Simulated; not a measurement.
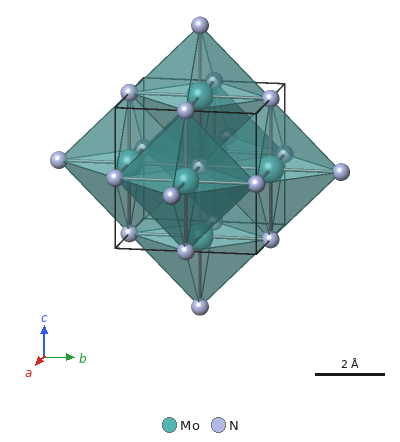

**Figure 1.** The structure as given in the input (polyhedral view of the cell of the calculation, seen slightly off an axis; polyhedra are completed across the faces of the cell).

Geometry relaxation, with input and output: Mo3N4

Mo3N4 (7 atoms in the cell), computed with DFT PBE, scalar-relativistic, plane waves, PAW, no spin polarisation.

The structure was made by swapping elements on the sites of another compound; it need not be a known phase. It belongs to a series of runs on one base structure; here: W -> Mo on all its sites, cell and atoms relaxed.

Input file:
```yaml
crystal:
  lattice:
    - [4.2018977801, 0.0, 0.0]
    - [0.0, 4.2018977801, 0.0]
    - [0.0, 0.0, 4.2018977801]
  atoms:
    - { symbol: Mo, position: [0.5, 0.5, 0.0] }
    - { symbol: Mo, position: [0.0, 0.5, 0.5] }
    - { symbol: Mo, position: [0.5, 0.0, 0.5] }
    - { symbol: "N", position: [0.5, 0.5, 0.5] }
    - { symbol: "N", position: [0.5, 0.0, 0.0] }
    - { symbol: "N", position: [0.0, 0.5, 0.0] }
    - { symbol: "N", position: [0.0, 0.0, 0.5] }
basis:
  ecutwfc: 420
kpoints:
  mp_grid: { grid: [8, 8, 8] }
hamiltonian:
  xc: pbe
scf:
  occupations: { method: gaussian, width: 0.1 }
output:
  forces: true
  stress: true
  eigenvalues: true
  write_density: true
  write_potential: true
  elf: true
  volumetric_format: npy
relax:
  adjacent_minimum: "off"
  f_tol: 0.01
  max_steps: 60
  cell: { stress_tol: 0.1 }
```

Command:
```bash
dft run input.yaml --threads 2 --pin off --max-ram 5120MiB --backend cpu --events-out ev --progress --plain --runs-dir out
```

Log:
```
Engine: dft, x86_64-unknown-linux-gnu
Pseudopotentials: kind: paw
Pseudopotential: Mo, paw, valence charge 14, recommended cutoff 420 eV (normal), Mo.paw
Pseudopotential: N, paw, valence charge 5, recommended cutoff 420 eV (normal), N.paw
Functional definition: PBE
  parameter kappa = 0.804
  parameter beta = 0.06672455060314922
  exchange = pbe_x(kappa = kappa, mu = beta*pi^2/3)
  correlation = pbe_c(beta = beta)
Crystal: 7 atoms, lattice volume = 74.188 Å³
Basis set: ecut = 420 eV, 1419 PW (Γ), exchange–correlation on 60×60×60 points (8 copies of the dense FFT grid, shifted against one another)
Bands: 38, of which v1, the nominal top of the filled ones, is band 31 counted from 1 (30 counted from 0)
Symmetry: 48 space group operations
Space group: Pm-3m (ITA 221), of the structure as read, at distance tolerance 4.2e-5 Å
k-points: 35 of 512
Non-local potential: Mo, projectors of the file, l = 0: 3, l = 1: 2, l = 2: 2, l = 3: 1
Non-local potential: N, projectors of the file, l = 0: 2, l = 1: 2, l = 2: 1
PAW form: soft (Blöchl's): semilocal exchange-correlation on the pseudo side does not see the compensation charge
PAW one-centre angular grid: Mo, 590 points (default); XC on 64 Gauss nodes
PAW one-centre angular grid: N, 110 points (default); XC on 64 Gauss nodes
Initial density: superposition of atomic densities (neutral atoms: chi_scale 0, normalization atom), corrected by the library's trained network
Initial wavefunctions: pseudopotential atomic-orbital guess
Functional: x = pbe(κ = 0.804, μ = 0.2195149727645171), c = pbe(β = 0.06672455060314922)
SCF iter   1: F=—  HF=-16405.030934 eV  |F-HF|=—  |Δ(HF+E_count)|=         —  Δρ=6.15e-3  dr2=1.97e-2  ethr=1.77e-3  ⟨swp⟩=6.5  Hψ=5209  notcnv=0
preconditioner: auto → LDOS  [metal: Δε(μ)=0.009 eV  Ē_g=8.294 eV  σ=0.100 eV  W_gap=0.05  n_scr=26 (ndim 8)  ℏωp=26.6 eV  f_vac=0.018  D(μ)=6.05/eV (n_scr^D=80)  β→1.0]
SCF iter   2: F=—  HF=-16405.031311 eV  |F-HF|=—  |Δ(HF+E_count)|=   3.77e-4  Δρ=2.68e-3  dr2=4.29e-3  ethr=3.18e-5  ⟨swp⟩=2.1  Hψ=2620  notcnv=0
SCF iter   3: F=—  HF=-16405.030190 eV  |F-HF|=—  |Δ(HF+E_count)|=   1.12e-3  Δρ=9.05e-4  dr2=5.21e-4  ethr=6.92e-6  ⟨swp⟩=2.5  Hψ=2500  notcnv=0
SCF iter   4: F=—  HF=-16405.030090 eV  |F-HF|=—  |Δ(HF+E_count)|=   1.01e-4  Δρ=2.20e-4  dr2=4.49e-5  ethr=8.41e-7  ⟨swp⟩=2.0  Hψ=1843  notcnv=0
SCF iter   5: F=—  HF=-16405.030811 eV  |F-HF|=—  |Δ(HF+E_count)|=   7.21e-4  Δρ=4.20e-5  dr2=1.45e-6  ethr=7.24e-8  ⟨swp⟩=2.0  Hψ=1951  notcnv=0
SCF iter   6: F=-16405.030811 eV  HF=-16405.030811 eV  |F-HF|=8.93e-9  |Δ(HF+E_count)|=   1.72e-7  Δρ=6.97e-6  dr2=2.63e-8  ethr=1.61e-10  ⟨swp⟩=12.0  Hψ=10374  notcnv=0
SCF 1 converged in 6 iterations: F = -16405.030811 eV  dr2 = 2.63e-8
  greatest PAW one-centre occupation: 0.998 electrons in one spin orbital (limit 2), on the Mo atom at site 1 (counted from 0), in its partial waves of l = 0
relax step   1: F+E_penalty+E_count = -16405.03081082 eV  Δ(F+E_penalty+E_count) = +0.000e0 eV  max|allowed force component| = 2.701e-29 eV/Å  Δτ_max = 0.0000 Å  P = +0.038 GPa  Ω = 74.188 Å³  (6 SCF iters, dr2 threshold 1.00e-7 eV, accepted)
Initial density: handed on by an earlier stage of this run
Initial wavefunctions: pseudopotential atomic-orbital guess (no wavefunctions were taken with the density)
iter 1 solved again at ethr=9.18e-8 eV; its pass at ethr=3.10e-3 eV (dr2=5.69e-5 eV) is discarded
SCF iter   1: F=—  HF=-16405.030082 eV  |F-HF|=—  |Δ(HF+E_count)|=         —  Δρ=1.29e-5  dr2=1.01e-7  ethr=9.18e-8  ⟨swp⟩=4.0  Hψ=9489  notcnv=0
preconditioner: auto → LDOS  [metal: Δε(μ)=0.015 eV  Ē_g=8.297 eV  σ=0.100 eV  W_gap=0.08  n_scr=26 (ndim 8)  ℏωp=26.6 eV  f_vac=0.021  D(μ)=6.04/eV (n_scr^D=80)  β→1.0]
SCF iter   2: F=—  HF=-16405.030811 eV  |F-HF|=—  |Δ(HF+E_count)|=   7.29e-4  Δρ=1.83e-5  dr2=1.97e-7  ethr=1.63e-10  ⟨swp⟩=3.0  Hψ=3090  notcnv=0
SCF iter   3: F=—  HF=-16405.030811 eV  |F-HF|=—  |Δ(HF+E_count)|=   9.97e-9  Δρ=9.68e-6  dr2=5.34e-8  ethr=1.63e-10  ⟨swp⟩=2.2  Hψ=1649  notcnv=0
SCF iter   4: F=—  HF=-16405.030811 eV  |F-HF|=—  |Δ(HF+E_count)|=  4.95e-10  Δρ=6.32e-6  dr2=2.47e-8  ethr=8.62e-11  ⟨swp⟩=1.0  Hψ=1330  notcnv=0
SCF iter   5: F=—  HF=-16405.030811 eV  |F-HF|=—  |Δ(HF+E_count)|=   1.15e-9  Δρ=2.55e-6  dr2=3.86e-9  ethr=3.98e-11  ⟨swp⟩=1.9  Hψ=1494  notcnv=0
SCF iter   6: F=-16405.030811 eV  HF=-16405.030811 eV  |F-HF|=1.02e-10  |Δ(HF+E_count)|=  1.13e-10  Δρ=5.16e-7  dr2=1.58e-10  ethr=1.00e-12  ⟨swp⟩=6.4  Hψ=7649  notcnv=0
SCF 2 converged in 6 iterations: F = -16405.030811 eV  dr2 = 1.58e-10
relax step   2: F+E_penalty+E_count = -16405.03081084 eV  Δ(F+E_penalty+E_count) = -1.505e-8 eV  max|allowed force component| = 1.067e-29 eV/Å  Δτ_max = 0.0000 Å  P = +0.038 GPa  Ω = 74.188 Å³  stress off target by 3.79e-2 GPa  SCF on the basis re-selected at this cell (its energy is not comparable with the rows above)  (6 SCF iters)
```

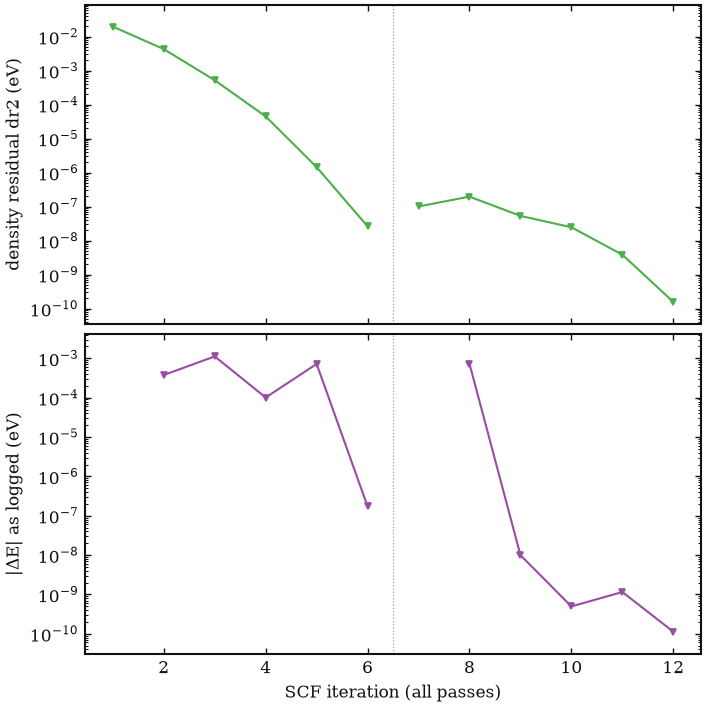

**Figure 2.** Convergence of the self-consistent field: density residual dr2 and size of the energy change against the SCF iteration. The dotted lines part the SCF passes of the relaxation: geometry steps, rejected trials and re-solves on a re-selected basis. The passes take 6 and 6 iterations.

```
basis re-selected at this cell: Δ(F+E_penalty+E_count) = -1.505e-8 eV, ΔP = -0.000 GPa vs the last step (what re-selecting the basis moved, of the pressure what is left beyond the Pulay correction that the steps carried, after the strain that the cell walked since its last selection, with what the two solves' SCF thresholds leave and, on support functions, any second-order correction that the steps lacked; it is no measure of the basis error at this ecutwfc). This SCF's stress stands 3.79e-2 GPa from its target on what of the cell is left free (relax.cell.stress_tol is 1.00e-1 GPa) and its largest allowed force component is 1.07e-29 eV/Å (relax.f_tol is 1.00e-2 eV/Å): within both
SCF converged after 6 iterations
Free energy (F): -16405.030811 eV
Harris-Foulkes:  -16405.030811 eV  (|F-HF|=1.02e-10)
Internal energy: -16405.000603 eV  (E = F + TS)
E sigma→0 (E₀):  -16405.015707 eV
Entropy (-TS):   -0.030208 eV (-4.315 meV/atom)
Fermi energy:    17.458864 eV
--- Per-component energies (eV) ---
  E_band       = -215.318290
  E_kinetic    = 1844.191641
  E_local      = -3537.188486  (includes V_loc(G=0)·N_el)
  E_nonlocal   = 607.107730
  E_hartree    = 1183.514203
  E_xc         = -790.272143
  E_vxc        = -992.123956  (∫ρ·V_xc dr)
  E_paw        = -10110.080265  (= ΣΔE_a)
  E_vpaw       = -504.334446  (= ΣTr[D̂ρ^β])
  E_aug_tail   = 0.000624  (compensation charges beyond the density's cutoff)
  E_ewald      = -5602.273907
  E_smearing   = -0.030208  (= −TS)
  E_closure    = 0.000000  (closes the sum)
  Σ components = -16405.030811   (vs F -16405.030811, Δ=0.00e0)
--- Forces (eV/Å), atoms counted from 1 ---
  atom   1  Mo     0.00000000     0.00000000     0.00000000
  atom   2  Mo     0.00000000    -0.00000000    -0.00000000
  atom   3  Mo     0.00000000     0.00000000     0.00000000
  atom   4  N      0.00000000     0.00000000     0.00000000
  atom   5  N      0.00000000     0.00000000     0.00000000
  atom   6  N      0.00000000     0.00000000     0.00000000
  atom   7  N      0.00000000     0.00000000     0.00000000
  max |Σ_I F_I| component: 7.26e-29 eV/Å
--- Stress (GPa, compression-positive) ---
        0.037866      -0.000000       0.000000
        0.000000       0.037866       0.000000
        0.000000       0.000000       0.037866
  P = ⅓ Tr σ = 0.0379 GPa (0.379 kbar)
--- Band table (eV; the first three rows and the last of 35) ---
  k-point 0: bands = ["-45.0557", "-44.9172", "-44.9172", "-19.4982", "-19.4982", "-19.4982", "-18.9721", "-18.9721", "-18.9721", "-18.8530", "-18.8530", "-18.8530", "-0.7564", "1.1674", "2.0919", "2.0919", "11.8638", "11.8638", "11.8638", "12.6470", "12.6470", "12.6470", "13.9516", "13.9516", "13.9516", "14.7333", "14.7333", "14.7333", "15.9245", "15.9245", "15.9245", "16.6054", "16.6054", "16.6054", "16.9469", "16.9469", "18.3095", "19.3049"]
  k-point 1: bands = ["-45.0510", "-44.9219", "-44.9172", "-19.4868", "-19.4868", "-19.4815", "-18.9760", "-18.9760", "-18.9755", "-18.8796", "-18.8612", "-18.8612", "-0.6531", "1.2577", "2.1009", "2.1973", "11.4771", "11.7750", "11.7750", "12.4375", "12.4375", "12.6876", "13.2154", "13.9892", "14.2328", "14.2328", "14.8606", "14.8606", "15.4376", "15.4376", "15.4588", "16.5164", "17.0081", "17.2235", "17.2235", "17.9883", "18.7290", "19.2709"]
  k-point 2: bands = ["-45.0381", "-44.9348", "-44.9171", "-19.4568", "-19.4568", "-19.4335", "-18.9893", "-18.9893", "-18.9838", "-18.9513", "-18.8792", "-18.8792", "-0.3886", "1.4823", "2.1303", "2.4704", "10.5884", "11.5693", "11.5693", "11.9376", "12.1525", "12.1525", "12.6848", "12.7923", "14.3640", "14.3640", "14.9027", "14.9027", "15.0523", "15.5814", "15.5814", "16.2979", "17.0863", "18.0676", "18.0676", "19.1042", "19.1042", "19.1358"]
  k-point 34: bands = ["-44.9626", "-44.9626", "-44.9626", "-19.9352", "-19.3371", "-19.3371", "-19.3371", "-18.9898", "-18.9898", "-18.7358", "-18.7358", "-18.7358", "1.6714", "3.4949", "3.4949", "3.4949", "8.1372", "8.1372", "8.1372", "9.6930", "10.4225", "10.4225", "10.4225", "10.7125", "10.7125", "10.7125", "15.0776", "15.0776", "18.1197", "18.1197", "18.1197", "18.9781", "18.9781", "18.9781", "19.6807", "19.6807", "20.0283", "23.8603"]
--- Relaxed structure (1 steps of the walk, 1 accepted, 1 SCFs on fresh bases) ---
  F+E_penalty+E_count = -16405.03081084 eV   max|allowed force component| = 1.067e-29 eV/Å   (the final SCF, on the basis selected at the relaxed cell)
  cell:  # Å, volume = 74.1885 Å³
    - [4.2018977801, 0.0, 0.0]
    - [0.0, 4.2018977801, 0.0]
    - [0.0, 0.0, 4.2018977801]
  atoms:
    - { symbol: Mo, position: [0.5, 0.5, 0.0] }
    - { symbol: Mo, position: [0.0, 0.5, 0.5] }
    - { symbol: Mo, position: [0.5, 0.0, 0.5] }
    - { symbol: N, position: [0.5, 0.5, 0.5] }
    - { symbol: N, position: [0.5, 0.0, 0.0] }
    - { symbol: N, position: [0.0, 0.5, 0.0] }
    - { symbol: N, position: [0.0, 0.0, 0.5] }
```

Trajectory as extended XYZ (Å, eV, eV/Å), 2 frames, from step=1 to step=2:
```
7
Lattice="4.2019 0.0000 0.0000 0.0000 4.2019 0.0000 0.0000 0.0000 4.2019" Properties=species:S:1:pos:R:3:forces:R:3 step=1 energy=-16405.03081 pressure_GPa=0.04
Mo    2.1009    2.1009    0.0000    0.0000   0.0000   0.0000
Mo    0.0000    2.1009    2.1009    0.0000   0.0000   0.0000
Mo    2.1009    0.0000    2.1009    0.0000   0.0000   0.0000
N     2.1009    2.1009    2.1009    0.0000   0.0000   0.0000
N     2.1009    0.0000    0.0000    0.0000   0.0000   0.0000
N     0.0000    2.1009    0.0000    0.0000   0.0000   0.0000
N     0.0000    0.0000    2.1009    0.0000   0.0000   0.0000
7
Lattice="4.2019 0.0000 0.0000 0.0000 4.2019 0.0000 0.0000 0.0000 4.2019" Properties=species:S:1:pos:R:3:forces:R:3 step=2 energy=-16405.03081 pressure_GPa=0.04
Mo    2.1009    2.1009    0.0000    0.0000   0.0000   0.0000
Mo    0.0000    2.1009    2.1009    0.0000   0.0000   0.0000
Mo    2.1009    0.0000    2.1009    0.0000   0.0000   0.0000
N     2.1009    2.1009    2.1009    0.0000   0.0000   0.0000
N     2.1009    0.0000    0.0000    0.0000   0.0000   0.0000
N     0.0000    2.1009    0.0000    0.0000   0.0000   0.0000
N     0.0000    0.0000    2.1009    0.0000   0.0000   0.0000
```

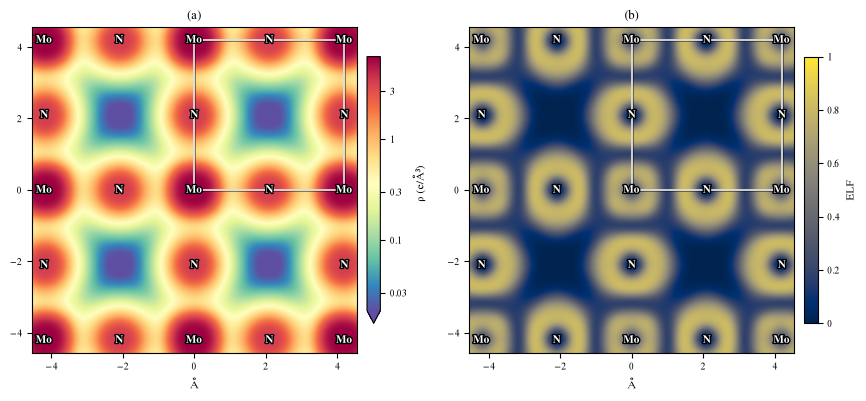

**Figure 3.** (a) valence electron density; (b) ELF on the (001) plane of the conventional cell. Atoms in the plane: Mo and N. Mo–N (2.10 Å): ρ is about 0.69 e/Å³ halfway; the ELF is about 0.20 at the midpoint; no shared pair; the contact is polar. Away from the nuclei the density in this plane falls to 0.02 e/Å³ at its lowest. The strong features right at Mo lie inside the PAW spheres (semicore, d or f shells) and say nothing about bonding. Core electrons are frozen (PAW), so the fields are smoothed inside the atomic spheres.

Key numbers:

- outcome: converged
- space group (tolerance 0.01 Å): Pm-3m (221)
- electrons treated: 62
- free energy: −16405.0308 eV
- Fermi energy: 17.459 eV
- gap on the k-point mesh: none (metallic)
- pressure: 0.04 GPa
- final volume: 74.19 Å³
- largest force (length of the vector) at the end: under 0.001 eV/Å
- final cell: a = 4.202 Å, b = 4.202 Å, c = 4.202 Å, α = 90.00°, β = 90.00°, γ = 90.00°
- hardware: 2 threads of Intel Xeon @ 2.50GHz (Skylake/Cascade Lake), 64 GiB of memory available, shared host
- wall time: 7.2 s (CPU time 14 s)
- peak memory: 0.47 GiB
